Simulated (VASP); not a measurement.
## Run report: GaCuSe2, band-structure run (part 1 of 3)

The run: band-structure run of GaCuSe2 (I-42d, 8 atoms in the cell). Method and program: Kohn-Sham DFT of a periodic cell, r2SCAN, VASP PAW PBE potentials, recommended, no spin polarisation (VASP 6.6.1).

The structure derives from an entry of the Crystallography Open Database.

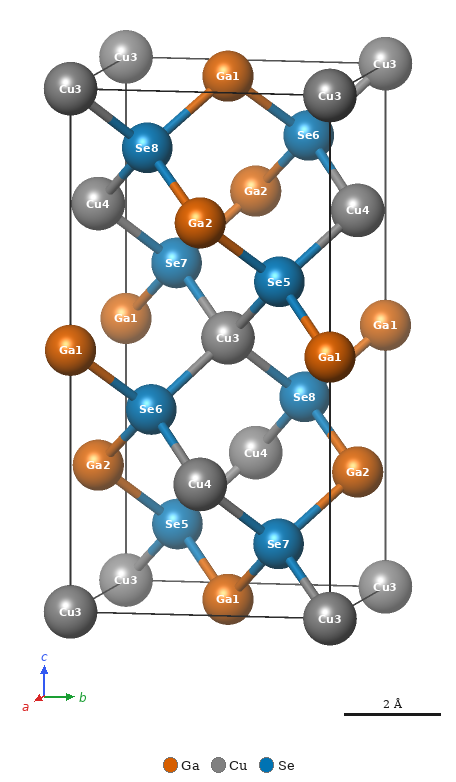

**Figure 1.** The input geometry (ball-and-stick view of the cell 2 times as large as that of the calculation, set on its symmetry axes, seen slightly off an axis; atoms are numbered from 1 in the order of the input). Near neighbours in the crystal (not all of them lie inside the picture): Ga has 4 Se at 2.43 Å; Cu has 4 Se at 2.38 Å; Se has 2 Cu at 2.38 Å and 2 Ga at 2.43 Å.

## INCAR
```
SYSTEM = GaCuSe2
PREC = Accurate
ENCUT = 520
EDIFF = 1E-6
ISMEAR = 1
SIGMA = 0.1
LREAL = .False.
LASPH = .True.
NELM = 80
ALGO = Normal
ISIF = 2
LWAVE = .False.
LCHARG = .False.
LMAXMIX = 4
METAGGA = R2SCAN
LMIXTAU = .True.
KPAR = 4
```

## KPOINTS
```
regular mesh
0
Gamma
  10 10 10
  0 0 0
```

## KPOINTS_OPT
```
explicit points
298
Reciprocal
 0.0000000000  0.0000000000  0.0000000000 1
 0.0000000000  0.0000000000  0.0263157895 1
 0.0000000000  0.0000000000  0.0526315789 1
 0.0000000000  0.0000000000  0.0789473684 1
 0.0000000000  0.0000000000  0.1052631579 1
 0.0000000000  0.0000000000  0.1315789474 1
 0.0000000000  0.0000000000  0.1578947368 1
 0.0000000000  0.0000000000  0.1842105263 1
 0.0000000000  0.0000000000  0.2105263158 1
 0.0000000000  0.0000000000  0.2368421053 1
 0.0000000000  0.0000000000  0.2631578947 1
 0.0000000000  0.0000000000  0.2894736842 1
 0.0000000000  0.0000000000  0.3157894737 1
 0.0000000000  0.0000000000  0.3421052632 1
 0.0000000000  0.0000000000  0.3684210526 1
 0.0000000000  0.0000000000  0.3947368421 1
 0.0000000000  0.0000000000  0.4210526316 1
 0.0000000000  0.0000000000  0.4473684211 1
 0.0000000000  0.0000000000  0.4736842105 1
 0.0000000000  0.0000000000  0.5000000000 1
 0.0000000000  0.0000000000  0.5000000000 1
-0.0068346133  0.0068346133  0.5000000000 1
-0.0136692267  0.0136692267  0.5000000000 1
-0.0205038400  0.0205038400  0.5000000000 1
-0.0273384533  0.0273384533  0.5000000000 1
-0.0341730667  0.0341730667  0.5000000000 1
-0.0410076800  0.0410076800  0.5000000000 1
-0.0478422933  0.0478422933  0.5000000000 1
-0.0546769067  0.0546769067  0.5000000000 1
-0.0615115200  0.0615115200  0.5000000000 1
-0.0683461333  0.0683461333  0.5000000000 1
-0.0751807466  0.0751807466  0.5000000000 1
-0.0820153600  0.0820153600  0.5000000000 1
-0.0888499733  0.0888499733  0.5000000000 1
-0.0956845866  0.0956845866  0.5000000000 1
-0.1025192000  0.1025192000  0.5000000000 1
-0.1093538133  0.1093538133  0.5000000000 1
-0.1161884266  0.1161884266  0.5000000000 1
-0.1230230400  0.1230230400  0.5000000000 1
-0.1298576533  0.1298576533  0.5000000000 1
-0.1298576533  0.1298576533  0.5000000000 1
-0.1395982414  0.1395982414  0.4902594119 1
-0.1493388294  0.1493388294  0.4805188239 1
-0.1590794175  0.1590794175  0.4707782358 1
-0.1688200056  0.1688200056  0.4610376477 1
-0.1785605936  0.1785605936  0.4512970596 1
-0.1883011817  0.1883011817  0.4415564716 1
-0.1980417698  0.1980417698  0.4318158835 1
-0.2077823578  0.2077823578  0.4220752954 1
-0.2175229459  0.2175229459  0.4123347073 1
-0.2272635340  0.2272635340  0.4025941193 1
-0.2370041221  0.2370041221  0.3928535312 1
-0.2467447101  0.2467447101  0.3831129431 1
-0.2564852982  0.2564852982  0.3733723550 1
-0.2662258863  0.2662258863  0.3636317670 1
-0.2759664743  0.2759664743  0.3538911789 1
-0.2857070624  0.2857070624  0.3441505908 1
-0.2954476505  0.2954476505  0.3344100027 1
-0.3051882385  0.3051882385  0.3246694147 1
-0.3149288266  0.3149288266  0.3149288266 1
-0.3149288266  0.3149288266  0.3149288266 1
-0.2983536252  0.2983536252  0.2983536252 1
-0.2817784238  0.2817784238  0.2817784238 1
-0.2652032224  0.2652032224  0.2652032224 1
-0.2486280210  0.2486280210  0.2486280210 1
-0.2320528196  0.2320528196  0.2320528196 1
-0.2154776182  0.2154776182  0.2154776182 1
-0.1989024168  0.1989024168  0.1989024168 1
-0.1823272154  0.1823272154  0.1823272154 1
-0.1657520140  0.1657520140  0.1657520140 1
-0.1491768126  0.1491768126  0.1491768126 1
-0.1326016112  0.1326016112  0.1326016112 1
-0.1160264098  0.1160264098  0.1160264098 1
-0.0994512084  0.0994512084  0.0994512084 1
-0.0828760070  0.0828760070  0.0828760070 1
-0.0663008056  0.0663008056  0.0663008056 1
-0.0497256042  0.0497256042  0.0497256042 1
-0.0331504028  0.0331504028  0.0331504028 1
-0.0165752014  0.0165752014  0.0165752014 1
 0.0000000000  0.0000000000  0.0000000000 1
 0.0000000000  0.0000000000  0.0000000000 1
 0.0263157895  0.0263157895 -0.0263157895 1
 0.0526315789  0.0526315789 -0.0526315789 1
 0.0789473684  0.0789473684 -0.0789473684 1
 0.1052631579  0.1052631579 -0.1052631579 1
 0.1315789474  0.1315789474 -0.1315789474 1
 0.1578947368  0.1578947368 -0.1578947368 1
 0.1842105263  0.1842105263 -0.1842105263 1
 0.2105263158  0.2105263158 -0.2105263158 1
 0.2368421053  0.2368421053 -0.2368421053 1
 0.2631578947  0.2631578947 -0.2631578947 1
 0.2894736842  0.2894736842 -0.2894736842 1
 0.3157894737  0.3157894737 -0.3157894737 1
 0.3421052632  0.3421052632 -0.3421052632 1
 0.3684210526  0.3684210526 -0.3684210526 1
 0.3947368421  0.3947368421 -0.3947368421 1
 0.4210526316  0.4210526316 -0.4210526316 1
 0.4473684211  0.4473684211 -0.4473684211 1
 0.4736842105  0.4736842105 -0.4736842105 1
 0.5000000000  0.5000000000 -0.5000000000 1
 0.5000000000  0.5000000000 -0.5000000000 1
 0.4902594119  0.5097405881 -0.4902594119 1
 0.4805188239  0.5194811761 -0.4805188239 1
 0.4707782358  0.5292217642 -0.4707782358 1
 0.4610376477  0.5389623523 -0.4610376477 1
 0.4512970596  0.5487029404 -0.4512970596 1
 0.4415564716  0.5584435284 -0.4415564716 1
 0.4318158835  0.5681841165 -0.4318158835 1
 0.4220752954  0.5779247046 -0.4220752954 1
 0.4123347073  0.5876652927 -0.4123347073 1
 0.4025941193  0.5974058807 -0.4025941193 1
 0.3928535312  0.6071464688 -0.3928535312 1
 0.3831129431  0.6168870569 -0.3831129431 1
 0.3733723550  0.6266276450 -0.3733723550 1
 0.3636317670  0.6363682330 -0.3636317670 1
 0.3538911789  0.6461088211 -0.3538911789 1
 0.3441505908  0.6558494092 -0.3441505908 1
 0.3344100027  0.6655899973 -0.3344100027 1
 0.3246694147  0.6753305853 -0.3246694147 1
 0.3149288266  0.6850711734 -0.3149288266 1
 0.3149288266  0.6850711734 -0.3149288266 1
 0.2983536252  0.6753305853 -0.2983536252 1
 0.2817784238  0.6655899973 -0.2817784238 1
 0.2652032224  0.6558494092 -0.2652032224 1
 0.2486280210  0.6461088211 -0.2486280210 1
 0.2320528196  0.6363682330 -0.2320528196 1
 0.2154776182  0.6266276450 -0.2154776182 1
 0.1989024168  0.6168870569 -0.1989024168 1
 0.1823272154  0.6071464688 -0.1823272154 1
 0.1657520140  0.5974058807 -0.1657520140 1
 0.1491768126  0.5876652927 -0.1491768126 1
 0.1326016112  0.5779247046 -0.1326016112 1
 0.1160264098  0.5681841165 -0.1160264098 1
 0.0994512084  0.5584435284 -0.0994512084 1
 0.0828760070  0.5487029404 -0.0828760070 1
 0.0663008056  0.5389623523 -0.0663008056 1
 0.0497256042  0.5292217642 -0.0497256042 1
 0.0331504028  0.5194811761 -0.0331504028 1
 0.0165752014  0.5097405881 -0.0165752014 1
 0.0000000000  0.5000000000  0.0000000000 1
 0.0000000000  0.5000000000  0.0000000000 1
 0.0131578947  0.4868421053  0.0131578947 1
 0.0263157895  0.4736842105  0.0263157895 1
 0.0394736842  0.4605263158  0.0394736842 1
 0.0526315789  0.4473684211  0.0526315789 1
 0.0657894737  0.4342105263  0.0657894737 1
 0.0789473684  0.4210526316  0.0789473684 1
 0.0921052632  0.4078947368  0.0921052632 1
 0.1052631579  0.3947368421  0.1052631579 1
 0.1184210526  0.3815789474  0.1184210526 1
 0.1315789474  0.3684210526  0.1315789474 1
 0.1447368421  0.3552631579  0.1447368421 1
 0.1578947368  0.3421052632  0.1578947368 1
 0.1710526316  0.3289473684  0.1710526316 1
 0.1842105263  0.3157894737  0.1842105263 1
 0.1973684211  0.3026315789  0.1973684211 1
 0.2105263158  0.2894736842  0.2105263158 1
 0.2236842105  0.2763157895  0.2236842105 1
 0.2368421053  0.2631578947  0.2368421053 1
 0.2500000000  0.2500000000  0.2500000000 1
 0.2500000000  0.2500000000  0.2500000000 1
 0.2631578947  0.2631578947  0.2300074919 1
 0.2763157895  0.2763157895  0.2100149839 1
 0.2894736842  0.2894736842  0.1900224758 1
 0.3026315789  0.3026315789  0.1700299677 1
 0.3157894737  0.3157894737  0.1500374597 1
 0.3289473684  0.3289473684  0.1300449516 1
 0.3421052632  0.3421052632  0.1100524435 1
 0.3552631579  0.3552631579  0.0900599355 1
 0.3684210526  0.3684210526  0.0700674274 1
 0.3815789474  0.3815789474  0.0500749193 1
 0.3947368421  0.3947368421  0.0300824112 1
 0.4078947368  0.4078947368  0.0100899032 1
 0.4210526316  0.4210526316 -0.0099026049 1
 0.4342105263  0.4342105263 -0.0298951130 1
 0.4473684211  0.4473684211 -0.0498876210 1
 0.4605263158  0.4605263158 -0.0698801291 1
 0.4736842105  0.4736842105 -0.0898726372 1
 0.4868421053  0.4868421053 -0.1098651452 1
 0.5000000000  0.5000000000 -0.1298576533 1
 0.5000000000  0.5000000000 -0.1298576533 1
 0.5000000000  0.5000000000 -0.1493388294 1
 0.5000000000  0.5000000000 -0.1688200056 1
 0.5000000000  0.5000000000 -0.1883011817 1
 0.5000000000  0.5000000000 -0.2077823579 1
 0.5000000000  0.5000000000 -0.2272635340 1
 0.5000000000  0.5000000000 -0.2467447102 1
 0.5000000000  0.5000000000 -0.2662258863 1
 0.5000000000  0.5000000000 -0.2857070624 1
 0.5000000000  0.5000000000 -0.3051882386 1
 0.5000000000  0.5000000000 -0.3246694147 1
 0.5000000000  0.5000000000 -0.3441505909 1
 0.5000000000  0.5000000000 -0.3636317670 1
 0.5000000000  0.5000000000 -0.3831129431 1
 0.5000000000  0.5000000000 -0.4025941193 1
 0.5000000000  0.5000000000 -0.4220752954 1
 0.5000000000  0.5000000000 -0.4415564716 1
 0.5000000000  0.5000000000 -0.4610376477 1
 0.5000000000  0.5000000000 -0.4805188239 1
 0.5000000000  0.5000000000 -0.5000000000 1
 0.0000000000  0.0000000000  0.5000000000 1
 0.0131578947  0.0131578947  0.4868421053 1
 0.0263157895  0.0263157895  0.4736842105 1
 0.0394736842  0.0394736842  0.4605263158 1
 0.0526315789  0.0526315789  0.4473684211 1
 0.0657894737  0.0657894737  0.4342105263 1
 0.0789473684  0.0789473684  0.4210526316 1
 0.0921052632  0.0921052632  0.4078947368 1
 0.1052631579  0.1052631579  0.3947368421 1
 0.1184210526  0.1184210526  0.3815789474 1
 0.1315789474  0.1315789474  0.3684210526 1
 0.1447368421  0.1447368421  0.3552631579 1
 0.1578947368  0.1578947368  0.3421052632 1
 0.1710526316  0.1710526316  0.3289473684 1
 0.1842105263  0.1842105263  0.3157894737 1
 0.1973684211  0.1973684211  0.3026315789 1
 0.2105263158  0.2105263158  0.2894736842 1
 0.2236842105  0.2236842105  0.2763157895 1
 0.2368421053  0.2368421053  0.2631578947 1
 0.2500000000  0.2500000000  0.2500000000 1
 0.0000000000  0.0000000000  0.0000000000 1
-0.0053658500  0.0053658500  0.0053658500 1
 0.0053658500 -0.0053658500 -0.0053658500 1
-0.0156503800  0.0156503800  0.0156503800 1
 0.0156503800 -0.0156503800 -0.0156503800 1
 0.0053658500 -0.0053658500  0.0053658500 1
-0.0053658500  0.0053658500 -0.0053658500 1
 0.0156503800 -0.0156503800  0.0156503800 1
-0.0156503800  0.0156503800 -0.0156503800 1
 0.0105290500  0.0105290500 -0.0105290500 1
-0.0105290500 -0.0105290500  0.0105290500 1
 0.0307097400  0.0307097400 -0.0307097400 1
-0.0307097400 -0.0307097400  0.0307097400 1
 0.0000000000  0.5000000000  0.0000000000 1
-0.0053658500  0.5053658500  0.0053658500 1
 0.0053658500  0.4946341500 -0.0053658500 1
-0.0156503800  0.5156503800  0.0156503800 1
 0.0156503800  0.4843496200 -0.0156503800 1
 0.0053658500  0.4946341500  0.0053658500 1
-0.0053658500  0.5053658500 -0.0053658500 1
 0.0156503800  0.4843496200  0.0156503800 1
-0.0156503800  0.5156503800 -0.0156503800 1
 0.0105290500  0.5105290500 -0.0105290500 1
-0.0105290500  0.4894709500  0.0105290500 1
 0.0307097400  0.5307097400 -0.0307097400 1
-0.0307097400  0.4692902600  0.0307097400 1
 0.2500000000  0.2500000000  0.2500000000 1
 0.2446341500  0.2553658500  0.2553658500 1
 0.2553658500  0.2446341500  0.2446341500 1
 0.2343496200  0.2656503800  0.2656503800 1
 0.2656503800  0.2343496200  0.2343496200 1
 0.2553658500  0.2446341500  0.2553658500 1
 0.2446341500  0.2553658500  0.2446341500 1
 0.2656503800  0.2343496200  0.2656503800 1
 0.2343496200  0.2656503800  0.2343496200 1
 0.2605290500  0.2605290500  0.2394709500 1
 0.2394709500  0.2394709500  0.2605290500 1
 0.2807097400  0.2807097400  0.2192902600 1
 0.2192902600  0.2192902600  0.2807097400 1
-0.3149288300  0.3149288300  0.3149288300 1
-0.3202946700  0.3202946700  0.3202946700 1
-0.3095629800  0.3095629800  0.3095629800 1
-0.3305792100  0.3305792100  0.3305792100 1
-0.2992784400  0.2992784400  0.2992784400 1
-0.3095629800  0.3095629800  0.3202946700 1
-0.3202946700  0.3202946700  0.3095629800 1
-0.2992784400  0.2992784400  0.3305792100 1
-0.3305792100  0.3305792100  0.2992784400 1
-0.3043997700  0.3254578800  0.3043997700 1
-0.3254578800  0.3043997700  0.3254578800 1
-0.2842190800  0.3456385700  0.2842190800 1
-0.3456385700  0.2842190800  0.3456385700 1
 0.3149288300  0.6850711700 -0.3149288300 1
 0.3095629800  0.6904370200 -0.3095629800 1
 0.3202946700  0.6797053300 -0.3202946700 1
 0.2992784400  0.7007215600 -0.2992784400 1
 0.3305792100  0.6694207900 -0.3305792100 1
 0.3202946700  0.6797053300 -0.3095629800 1
 0.3095629800  0.6904370200 -0.3202946700 1
 0.3305792100  0.6694207900 -0.2992784400 1
 0.2992784400  0.7007215600 -0.3305792100 1
 0.3254578800  0.6956002300 -0.3254578800 1
 0.3043997700  0.6745421200 -0.3043997700 1
 0.3456385700  0.7157809200 -0.3456385700 1
 0.2842190800  0.6543614300 -0.2842190800 1
 0.0000000000  0.0000000000  0.5000000000 1
-0.0053658500  0.0053658500  0.5053658500 1
 0.0053658500 -0.0053658500  0.4946341500 1
-0.0156503800  0.0156503800  0.5156503800 1
 0.0156503800 -0.0156503800  0.4843496200 1
 0.0053658500 -0.0053658500  0.5053658500 1
-0.0053658500  0.0053658500  0.4946341500 1
 0.0156503800 -0.0156503800  0.5156503800 1
-0.0156503800  0.0156503800  0.4843496200 1
 0.0105290500  0.0105290500  0.4894709500 1
-0.0105290500 -0.0105290500  0.5105290500 1
 0.0307097400  0.0307097400  0.4692902600 1
-0.0307097400 -0.0307097400  0.5307097400 1
```

## POSCAR
```
GaCuSe2                                 
1.0
   -2.7882980071      2.7882980071      5.5400700783
    2.7882980071     -2.7882980071      5.5400700783
    2.7882980071      2.7882980071     -5.5400700783
  Ga              Cu              Se            
     2     2     4
Direct
     0.5000000000000000    0.5000000000000000    0.0000000000000000
     0.2500000000000000    0.7500000000000000    0.5000000000000000
     0.0000000000000000    0.0000000000000000    0.0000000000000000
     0.7500000000000000    0.2500000000000000    0.5000000000000000
     0.3750000000000000    0.3672140960340542    0.4922140960340542
     0.6327859039659458    0.1250000000000000    0.0077859039659458
     0.8750000000000000    0.8827859039659458    0.5077859039659458
     0.1172140960340542    0.6250000000000000    0.9922140960340542
```

Hardware: 4 threads of Intel Xeon (Granite Rapids), 64 GiB of memory available, shared host.

Launched with:
```bash
cat potpaw_PBE.64/Ga_d/POTCAR potpaw_PBE.64/Cu/POTCAR potpaw_PBE.64/Se/POTCAR > POTCAR
mpirun -np 4 vasp_std > vasp.out
```

Timing: the r2SCAN band structure behind this (8 atoms in its input) took 30 min on 4 MPI ranks of Intel Xeon 6975P-C (Granite Rapids). The machine was shared with other jobs, which can slow a run.
